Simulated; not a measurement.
# Phonons of Mg₂Ge

Mg₂Ge, cubic, space group Fm3̄m (No. 225), a = 6.364 Å. The phonons were computed with PBEsol by density-functional perturbation theory on 4 × 4 × 4 wavevectors (a plane-wave cutoff of 420 eV and 12 × 12 × 12 k-points), at the computed lattice constants. The density of states beside it is slightly smoothed.

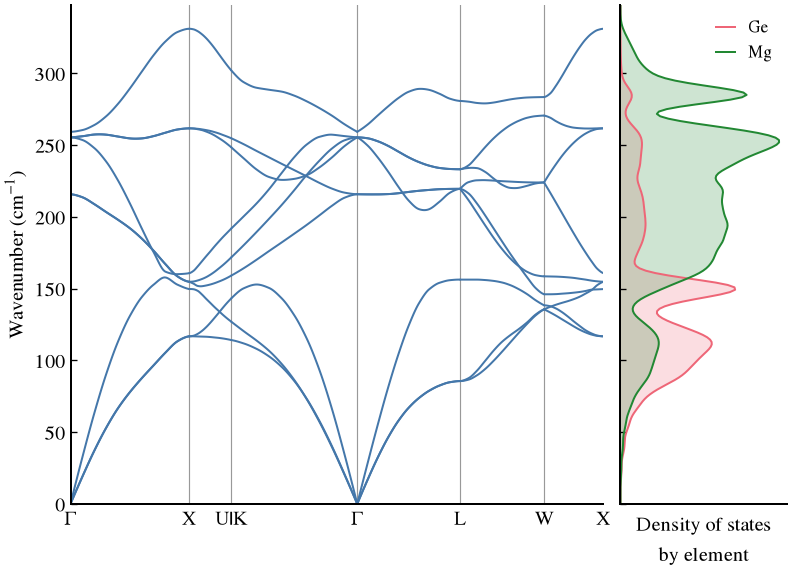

With three atoms in the primitive cell there are nine branches, three of them acoustic. On the lines shown the spectrum ends at 331 cm⁻¹, at X. In the lowest 30 % of the frequency range Ge has 67 % of the density of states, in the highest quarter Mg has 90 %. Half of the modes lie below 193 cm⁻¹. The slopes of the acoustic branches next to Γ give speeds of sound towards X of 3.6 km/s for the two transverse waves and 6.2 km/s for the longitudinal one. Along Γ–X, for example, the two lowest branches coincide: they are the transverse acoustic pair, which reaches 117 cm⁻¹ at X.

```
point                           frequencies (cm⁻¹)
    Γ            0.0 (3×), 216 (2×), 255 (3×), 259
    X  117 (2×), 150, 155 (2×), 161, 262 (2×), 331
 U, K  114, 127, 143, 159, 172, 192, 248, 255, 302
    L      85.6 (2×), 156, 220 (3×), 233 (2×), 281
    W  136 (2×), 138, 146, 159, 224 (2×), 271, 284
```

Run time: 8.6 min on 4 threads of Arm Neoverse V2, shared host (DFPT phonons, PBEsol, Mg2Ge, 3 atoms, k-mesh 12×12×12, cutoff 420 eV, q-mesh 4×4×4).
